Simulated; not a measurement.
# How phonons limit the conductivity of Li

Lithium (Li, space group Im3̄m, No. 229), with a = 3.434 Å. Computed with PBE: phonons by linear response on 6 × 6 × 6 wavevectors and couplings interpolated to a 40 × 40 × 40 mesh, at the computed lattice constants.

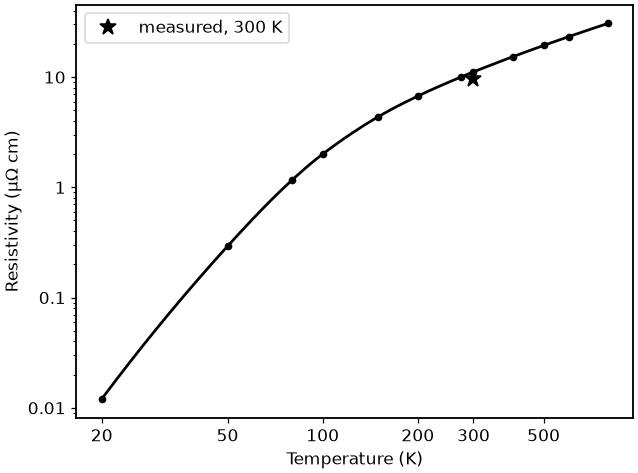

At 300 K scattering by phonons gives 11.1 μΩ cm. The measured resistivity of Li is 9.55 μΩ cm, so the calculation is 17 % too high. Above room temperature the resistivity rises as T to the power 1.03, in proportion to T, as the number of phonons does. Impurities, defects and surfaces, which add to the resistivity of a real sample, are left out.

Cost of the run (DFPT phonons and electron-phonon coupling, PBE, Li, 1 atom, k-mesh 24×24×24, cutoff 420 eV, q-mesh 6×6×6, dense mesh 40×40×40): 1.8 min of wall time on 1 × NVIDIA GB200 (shared by up to 2 runs) with 16 threads of Arm Neoverse V2, shared host.
